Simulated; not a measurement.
# C₂H₆AlNO₃: one molecule under many settings

Aim: run C₂H₆AlNO₃ under a spread of inputs, and see what each costs and gives.

The runs use an electronic-structure code, Gaussian basis; the settings change from run to run.

### 1 The molecule

The geometry comes from an earlier relaxation with PBE0-D4 in a triple-zeta def2 set; it is a stationary point, not always the lowest conformer.

SMILES `CC#[N+][Al-]([OH])([OH])[OH]`, 13 atoms, charge 0, spin multiplicity 1.

Atoms are counted from 1 here; the program's logs count them from 0.

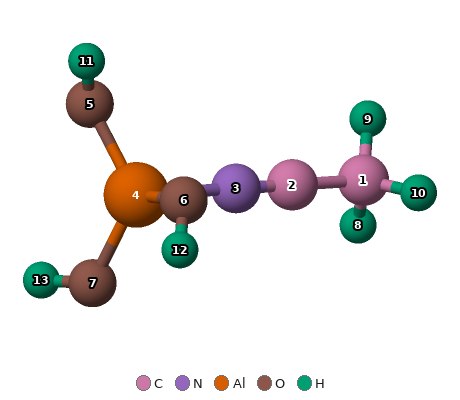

The geometry (carbon pink, nitrogen purple, aluminium orange, oxygen brown, hydrogen teal); atoms are numbered from 1 in the order of the file.

As a file:

```
C     1.2558   -0.8567    2.5056
C     0.6380   -0.4363    1.2727
N     0.1489   -0.1034    0.2966
Al   -0.7149    0.4851   -1.4294
O     0.4036   -0.1706   -2.5555
O    -0.6922    2.1872   -1.2032
O    -2.2326   -0.3047   -1.2821
H     0.6489   -1.6333    2.9734
H     2.2519   -1.2517    2.3001
H     1.3377   -0.0054    3.1832
H     0.9397    0.4203   -3.0805
H    -1.5170    2.6550   -1.0892
H    -2.4474   -1.0203   -1.8770
```

### 2 SPW92/6-31++G**

File in.yaml:

```yaml
crystal:
  periodic: [false, false, false]
  atoms:
    - {symbol: C, position_ang: [1.255830, -0.856667, 2.505630]}
    - {symbol: C, position_ang: [0.637988, -0.436295, 1.272745]}
    - {symbol: N, position_ang: [0.148895, -0.103435, 0.296563]}
    - {symbol: Al, position_ang: [-0.714901, 0.485116, -1.429406]}
    - {symbol: O, position_ang: [0.403574, -0.170553, -2.555461]}
    - {symbol: O, position_ang: [-0.692248, 2.187232, -1.203189]}
    - {symbol: O, position_ang: [-2.232575, -0.304692, -1.282101]}
    - {symbol: H, position_ang: [0.648851, -1.633349, 2.973359]}
    - {symbol: H, position_ang: [2.251906, -1.251668, 2.300096]}
    - {symbol: H, position_ang: [1.337714, -0.005410, 3.183195]}
    - {symbol: H, position_ang: [0.939659, 0.420287, -3.080480]}
    - {symbol: H, position_ang: [-1.517039, 2.655040, -1.089166]}
    - {symbol: H, position_ang: [-2.447353, -1.020306, -1.876985]}
basis:
  gaussian: {orbitals: "6-31++G**"}
hamiltonian: {xc: {name: SPW92}}
output: {forces: true}
```

Run with:

```sh
$ dft run in.yaml --threads 4 --pin off --events-out ev --progress --plain --max-ram 11315MiB
```

Standard output (excerpt; [...] marks lines left out):

```text
Functional definition: SPW92
  name "SPW92"
  cite "Dirac, Proc. Camb. Phil. Soc. 26, 376 (1930) doi:10.1017/S0305004100016108"
  cite "Slater, Phys. Rev. 81, 385 (1951) doi:10.1103/PhysRev.81.385"
  cite "Perdew & Wang, Phys. Rev. B 45, 13244 (1992) doi:10.1103/PhysRevB.45.13244"
[...]
1647 factors; their error is unknown
[...]
mean field -16299.89483829 eV, -599.0100868415 hartree, gradient 2.6e-5 eV, S^2 0.000000; 0 other end points of the search recorded, 0 dependent functions left out
[...]
reference -16299.89494124 eV, -599.0100906250 hartree; 31, 31 occupied and 142, 142 virtual orbitals, 1647 factors
Total energy: -16299.89494124 eV, -599.0100906250 hartree
Atom 0 at     1.255830    -0.856667     2.505630 Å, force    -0.309040     0.210229    -0.616482 eV/Å
Atom 1 at     0.637988    -0.436295     1.272745 Å, force     1.107125    -0.753351     2.209542 eV/Å
Atom 2 at     0.148895    -0.103435     0.296563 Å, force    -1.168003     0.795205    -2.332051 eV/Å
Atom 3 at    -0.714901     0.485116    -1.429406 Å, force     0.161239    -0.109890     0.322136 eV/Å
Atom 4 at     0.403574    -0.170553    -2.555461 Å, force    -0.290087    -0.603259     0.337445 eV/Å
Atom 5 at    -0.692248     2.187232    -1.203189 Å, force     0.725294    -0.187224    -0.028812 eV/Å
Atom 6 at    -2.232575    -0.304692    -1.282101 Å, force     0.001823     0.492566     0.565058 eV/Å
Atom 7 at     0.648851    -1.633349     2.973359 Å, force    -0.221679    -0.312600     0.212691 eV/Å
Atom 8 at     2.251906    -1.251668     2.300096 Å, force     0.402997    -0.164638    -0.049925 eV/Å
Atom 9 at     1.337714    -0.005410     3.183195 Å, force     0.047497     0.321449     0.293933 eV/Å
Atom 10 at     0.939659     0.420287    -3.080480 Å, force     0.492033     0.504207    -0.490453 eV/Å
Atom 11 at    -1.517039     2.655040    -1.089166 Å, force    -0.724172     0.449892     0.099660 eV/Å
Atom 12 at    -2.447353    -1.020306    -1.876985 Å, force    -0.225027    -0.642585    -0.522742 eV/Å
Dipole moment:     0.622874    -0.424072     1.243630 e Å
```

Run time: 1.5 s. Hardware: 4 threads of Arm Neoverse V2, shared host.

Largest force 2.727 eV/Å, dipole 6.98 D.

### 3 PBE-QIDH/x2c-TZVPPall

This run has the search for lower states set to light.

in.yaml: that of step 2 with these lines changed.

```diff
@@ -17,4 +17,4 @@
 basis:
-  gaussian: {orbitals: "6-31++G**"}
-hamiltonian: {xc: {name: SPW92}}
-output: {forces: true}
+  gaussian: {orbitals: x2c-TZVPPall}
+hamiltonian: {xc: {name: PBE-QIDH}}
+scf: {lower_state_search: light}
```

Same command.

Standard output (excerpt; [...] marks lines left out):

```text
Functional definition: PBE-QIDH
  name "PBE-QIDH"
  cite "Brémond, Sancho-García, Pérez-Jiménez & Adamo, J. Chem. Phys. 141, 031101 (2014) doi:10.1063/1.4890314"
  cite "Perdew, Burke & Ernzerhof, Phys. Rev. Lett. 77, 3865 (1996) doi:10.1103/PhysRevLett.77.3865"
[...]
1890 factors; integrals over basis functions are off by at most 9.8e-4 eV
[...]
mean field -16396.03171799 eV, -602.5430520065 hartree, gradient 6.3e-6 eV, S^2 0.000000; 0 other end points of the search recorded, 0 dependent functions left out
11 core orbitals not correlated: weight in the atoms' cores, before any rotation towards them, 1.000 or more for the frozen orbitals, at most 0.000 for the correlated occupied ones
reference -16396.03173390 eV, -602.5430525912 hartree; 20, 20 occupied and 281, 281 virtual orbitals, 1890 factors
second order -40.32413706 eV of doubles, -0.00000000 eV of singles
Total energy: -16409.47311292 eV, -603.0370141593 hartree
Relativity: scalar
```

Run time: 9 s. Hardware: 4 threads of Arm Neoverse V2, shared host; peak memory 0.93 GiB.

### 4 r2SCAN0/6-31++G**

This run has D3(BJ) with three-body dispersion, relativity set to scalar.

in.yaml: that of step 3 with these lines changed.

```diff
@@ -17,4 +17,3 @@
 basis:
-  gaussian: {orbitals: x2c-TZVPPall}
-hamiltonian: {xc: {name: PBE-QIDH}}
-scf: {lower_state_search: light}
+  gaussian: {orbitals: "6-31++G**"}
+hamiltonian: {xc: {name: r2SCAN0}, dispersion: d3bjatm, pseudopotentials: {relativity: scalar}}
```

Same command.

Standard output (excerpt; [...] marks lines left out):

```text
Functional definition: r2SCAN0
  name "r2SCAN0"
  cite "Bursch, Neugebauer, Ehlert & Grimme, J. Chem. Phys. 156, 134105 (2022) doi:10.1063/5.0086040"
  cite "Furness, Kaplan, Ning, Perdew & Sun, J. Phys. Chem. Lett. 11, 8208 (2020) doi:10.1021/acs.jpclett.0c02405"
  cite "Furness, Kaplan, Ning, Perdew & Sun, J. Phys. Chem. Lett. 11, 9248 (2020) doi:10.1021/acs.jpclett.0c03077"
  parent r2scan
[...]
1696 factors; their error is unknown
[...]
mean field -16413.64823512 eV, -603.1904470701 hartree, gradient 3.9e-5 eV, S^2 0.000000; 0 other end points of the search recorded, 0 dependent functions left out
reference -16413.64827226 eV, -603.1904484351 hartree; 31, 31 occupied and 142, 142 virtual orbitals, 1696 factors
Total energy: -16413.73012402 eV, -603.1934564318 hartree
Relativity: scalar
```

Run time: 4.2 s. Hardware: 4 threads of Arm Neoverse V2, shared host.

### 5 RPA/cc-pVTZ

This run has coordinates scaled by 1.05, correlated electrons set to outside_noble_gas, high accuracy.

File in.yaml:

```yaml
crystal:
  periodic: [false, false, false]
  atoms:
    - {symbol: C, position_ang: [1.318621, -0.899500, 2.630912]}
    - {symbol: C, position_ang: [0.669887, -0.458110, 1.336382]}
    - {symbol: N, position_ang: [0.156340, -0.108606, 0.311391]}
    - {symbol: Al, position_ang: [-0.750646, 0.509371, -1.500876]}
    - {symbol: O, position_ang: [0.423753, -0.179081, -2.683234]}
    - {symbol: O, position_ang: [-0.726861, 2.296593, -1.263349]}
    - {symbol: O, position_ang: [-2.344204, -0.319927, -1.346206]}
    - {symbol: H, position_ang: [0.681294, -1.715016, 3.122027]}
    - {symbol: H, position_ang: [2.364501, -1.314252, 2.415101]}
    - {symbol: H, position_ang: [1.404600, -0.005681, 3.342355]}
    - {symbol: H, position_ang: [0.986642, 0.441301, -3.234504]}
    - {symbol: H, position_ang: [-1.592891, 2.787792, -1.143624]}
    - {symbol: H, position_ang: [-2.569720, -1.071322, -1.970834]}
basis:
  gaussian: {orbitals: cc-pVTZ}
hamiltonian: {xc: {name: HSE06}}
correlation: {method: rpa, electrons: outside_noble_gas}
accuracy: high
```

Launched as before.

Standard output (excerpt; [...] marks lines left out):

```text
Functional definition: HSE06
  name "HSE06"
  cite "Heyd, Scuseria & Ernzerhof, J. Chem. Phys. 118, 8207 (2003) doi:10.1063/1.1564060"
  cite "Krukau, Vydrov, Izmaylov & Scuseria, J. Chem. Phys. 125, 224106 (2006) doi:10.1063/1.2404663"
  cite "Heyd & Scuseria, J. Chem. Phys. 120, 7274 (2004) doi:10.1063/1.1668634"
  cite "Ernzerhof & Perdew, J. Chem. Phys. 109, 3313 (1998) doi:10.1063/1.476928"
  cite "Perdew, Burke & Ernzerhof, Phys. Rev. Lett. 77, 3865 (1996) doi:10.1103/PhysRevLett.77.3865"
  parent pbe
[...]
  # The whole range is PBE's own exchange, as in plane waves. The composition of these papers is wPBEh.
[...]
5257 factors; integrals over basis functions are off by at most 6.8e-8 eV
138 factors; integrals over basis functions are off by at most 1.7e-9 eV
[...]
mean field -16393.19193817 eV, -602.4386920230 hartree, gradient 4.9e-8 eV, S^2 0.000000; 2 other end points of the search recorded, 0 dependent functions left out
11 core orbitals not correlated: weight in the atoms' cores, before any rotation towards them, 1.000 or more for the frozen orbitals, at most 0.000 for the correlated occupied ones
reference -16339.15188216 eV, -600.4527565944 hartree; 20, 20 occupied and 267, 267 virtual orbitals, 5257 factors
Total energy: -16391.78243724 eV, -602.3868938194 hartree
```

It took 53 s on 4 threads of Arm Neoverse V2, shared host; peak memory 3 GiB.

### 6 PBE/pcseg-2

Options: unrestricted orbitals, atoms shaken by 0.08 Å, a point charge of 0.50 e beside it, D3(BJ) dispersion, high accuracy.

File in.yaml:

```yaml
crystal:
  periodic: [false, false, false]
  atoms:
    - {symbol: C, position_ang: [1.254807, -0.904609, 2.478617]}
    - {symbol: C, position_ang: [0.662894, -0.521800, 1.386520]}
    - {symbol: N, position_ang: [0.333141, -0.080255, 0.311259]}
    - {symbol: Al, position_ang: [-0.621710, 0.488397, -1.463366]}
    - {symbol: O, position_ang: [0.428286, -0.356031, -2.610475]}
    - {symbol: O, position_ang: [-0.774355, 2.194885, -1.083308]}
    - {symbol: O, position_ang: [-2.226503, -0.279546, -1.289092]}
    - {symbol: H, position_ang: [0.665357, -1.634606, 2.935359]}
    - {symbol: H, position_ang: [2.254263, -1.447943, 2.325416]}
    - {symbol: H, position_ang: [1.239019, 0.169833, 3.270080]}
    - {symbol: H, position_ang: [1.061872, 0.393629, -3.116953]}
    - {symbol: H, position_ang: [-1.413235, 2.807295, -1.011375]}
    - {symbol: H, position_ang: [-2.505947, -1.005541, -1.919602]}
basis:
  gaussian: {orbitals: pcseg-2, point_charges: [{charge: 0.50, position_ang: [5.216, -0.131, 0.366]}]}
magnetization: {spin_polarized: true, initial_magnetization: 0}
hamiltonian: {xc: {name: PBE}, dispersion: d3bj}
accuracy: high
```

Same command.

Standard output:

```text
Functional definition: PBE
  name "PBE"
  cite "Perdew, Burke & Ernzerhof, Phys. Rev. Lett. 77, 3865 (1996) doi:10.1103/PhysRevLett.77.3865"
  parent pbe
  parameter kappa = 0.804
  parameter beta = 0.06672455060314922
  exchange = pbe_x(kappa = kappa, mu = beta*pi^2/3)
  correlation = pbe_c(beta = beta)
5406 factors; integrals over basis functions are off by at most 8.4e-8 eV
mean field evaluation 1: about -16362.5815 eV, gradient 9.2e1 eV
mean field evaluation 2: about -16025.2543 eV, gradient 2.2e2 eV
mean field evaluation 4: about -16389.5574 eV, gradient 2.5e1 eV
mean field evaluation 8: about -16392.3711 eV, gradient 1.7e0 eV
mean field evaluation 16: about -16392.3727 eV, gradient 4.8e-3 eV
mean field -16392.37270721 eV, -602.4085858407 hartree, gradient 7.3e-8 eV, S^2 0.000000; 0 other end points of the search recorded, 0 dependent functions left out
reference -16392.37271412 eV, -602.4085860946 hartree; 31, 31 occupied and 267, 267 virtual orbitals, 5406 factors
Total energy: -16392.60528571 eV, -602.4171329429 hartree
```

Run time: 23 s. Hardware: 4 threads of Arm Neoverse V2, shared host; peak memory 2.4 GiB.

⟨S²⟩ 0.000.

### 7 rPW86-PBE/def2-TZVPD

This run has a grid of angular degree 47, D3(BJ) dispersion, the search for lower states set to light.

File in.yaml:

```yaml
crystal:
  periodic: [false, false, false]
  atoms:
    - {symbol: C, position_ang: [1.255830, -0.856667, 2.505630]}
    - {symbol: C, position_ang: [0.637988, -0.436295, 1.272745]}
    - {symbol: N, position_ang: [0.148895, -0.103435, 0.296563]}
    - {symbol: Al, position_ang: [-0.714901, 0.485116, -1.429406]}
    - {symbol: O, position_ang: [0.403574, -0.170553, -2.555461]}
    - {symbol: O, position_ang: [-0.692248, 2.187232, -1.203189]}
    - {symbol: O, position_ang: [-2.232575, -0.304692, -1.282101]}
    - {symbol: H, position_ang: [0.648851, -1.633349, 2.973359]}
    - {symbol: H, position_ang: [2.251906, -1.251668, 2.300096]}
    - {symbol: H, position_ang: [1.337714, -0.005410, 3.183195]}
    - {symbol: H, position_ang: [0.939659, 0.420287, -3.080480]}
    - {symbol: H, position_ang: [-1.517039, 2.655040, -1.089166]}
    - {symbol: H, position_ang: [-2.447353, -1.020306, -1.876985]}
basis:
  gaussian: {orbitals: def2-TZVPD, final_grid: {core_spheres: 20, valence_spheres: 16, degree: 47}}
hamiltonian: {xc: {name: rPW86-PBE}, dispersion: d3bj}
scf: {lower_state_search: light}
```

Launched as before.

Standard output:

```text
Functional definition: rPW86-PBE
  name "rPW86-PBE"
  cite "Murray, Lee & Langreth, J. Chem. Theory Comput. 5, 2754 (2009) doi:10.1021/ct900365q"
  cite "Perdew, Burke & Ernzerhof, Phys. Rev. Lett. 77, 3865 (1996) doi:10.1103/PhysRevLett.77.3865"
  parent pbe
  exchange = rpw86_x
  correlation = pbe_c
1649 factors; their error is unknown
mean field evaluation 1: about -16404.8361 eV, gradient 1.4e2 eV
mean field evaluation 2: about -16125.6448 eV, gradient 3.2e2 eV
mean field evaluation 4: about -16431.5556 eV, gradient 4.7e1 eV
mean field evaluation 8: about -16435.9107 eV, gradient 3.7e-1 eV
mean field evaluation 16: about -16435.8815 eV, gradient 1.6e-3 eV
mean field -16435.88146788 eV, -604.0075033038 hartree, gradient 3.5e-5 eV, S^2 0.000000; 0 other end points of the search recorded, 0 dependent functions left out
reference -16435.88163523 eV, -604.0075094539 hartree; 31, 31 occupied and 297, 297 virtual orbitals, 1649 factors
Total energy: -16436.12268998 eV, -604.0163680525 hartree
```

Run time: 8.5 s. Hardware: 4 threads of Arm Neoverse V2, shared host.

### 8 RPA/6-31G*

Options: a grid of angular degree 11.

in.yaml: that of step 7 with these lines changed.

```diff
@@ -17,4 +17,4 @@
 basis:
-  gaussian: {orbitals: def2-TZVPD, final_grid: {core_spheres: 20, valence_spheres: 16, degree: 47}}
-hamiltonian: {xc: {name: rPW86-PBE}, dispersion: d3bj}
-scf: {lower_state_search: light}
+  gaussian: {orbitals: "6-31G*", final_grid: {core_spheres: 5, valence_spheres: 4, degree: 11}}
+hamiltonian: {xc: {name: HF}}
+correlation: {method: rpa}
```

The command is unchanged.

Standard output:

```text
Functional definition: HF
  name "HF"
  cite "Fock, Z. Phys. 61, 126 (1930) doi:10.1007/BF01340294"
  parent pbe
  exchange = exact_x
  correlation = 0
1156 factors; integrals over basis functions are off by at most 5.6e-4 eV
mean field evaluation 1: about -16327.7832 eV, gradient 6.5e1 eV
mean field evaluation 2: about -16327.8021 eV, gradient 6.6e1 eV
mean field evaluation 4: about -16336.1725 eV, gradient 5.3e0 eV
mean field evaluation 8: about -16336.2616 eV, gradient 3.8e-1 eV
mean field -16336.26231051 eV, -600.3465667948 hartree, gradient 2.4e-6 eV, S^2 0.000000; 0 other end points of the search recorded, 0 dependent functions left out
11 core orbitals not correlated: weight in the atoms' cores, before any rotation towards them, 1.000 or more for the frozen orbitals, at most 0.000 for the correlated occupied ones
reference -16336.26231051 eV, -600.3465667948 hartree; 20, 20 occupied and 90, 90 virtual orbitals, 1156 factors
Total energy: -16365.91997418 eV, -601.4364658320 hartree
```

Wall time 1.1 s (4 threads of Arm Neoverse V2, shared host).

### 9 The runs in one table

| level | charge | multiplicity | geometry | functions | energy (eV) | time |
| --- | --- | --- | --- | --- | --- | --- |
| SPW92/6-31++G** | 0 | 1 | relaxed | 173 | -16299.895 | 1.5 s |
| PBE-QIDH/x2c-TZVPPall | 0 | 1 | relaxed | 312 | -16409.473 | 9 s |
| r2SCAN0/6-31++G** | 0 | 1 | relaxed | 173 | -16413.730 | 4.2 s |
| RPA/cc-pVTZ | 0 | 1 | scaled | 298 | -16391.782 | 53 s |
| PBE/pcseg-2 | 0 | 1 | shaken, point charge | 298 | -16392.605 | 23 s |
| rPW86-PBE/def2-TZVPD | 0 | 1 | relaxed | 328 | -16436.123 | 8.5 s |
| RPA/6-31G* | 0 | 1 | relaxed | 121 | -16365.920 | 1.1 s |

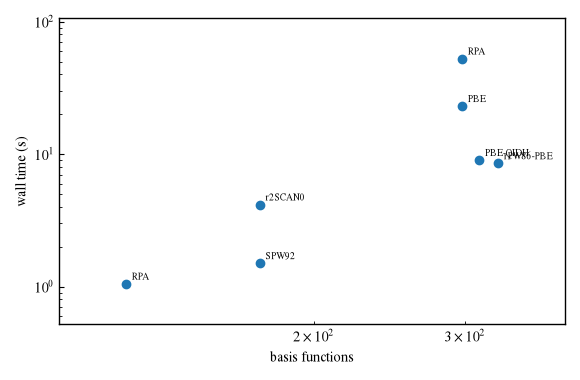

Wall time against the number of basis functions (shared host).

### 10 Outcome

| quantity | value |
| --- | --- |
| runs | 7 |
| quickest | RPA/6-31G*, 1.1 s |
| slowest | RPA/cc-pVTZ, 53 s |
| spread of total energies, same state and geometry | 136.2 eV |

In words: Run time spans a factor of 50, from RPA/6-31G* to RPA/cc-pVTZ. The jobs differ in tasks and options as well as level. Total energies at one charge and spin differ by 136 eV between levels, so only differences within one level mean anything. Some of these runs are scalar-relativistic and others not, which shifts the totals of all-electron atoms past neon by several eV an atom and more; core potentials, where a basis has them, take the core out of the total altogether. At the PBE0-D4/def2-TZVP geometry and in the same state, the sound runs without point charges leave forces up to 2.73 eV/Å (SPW92/6-31++G**).
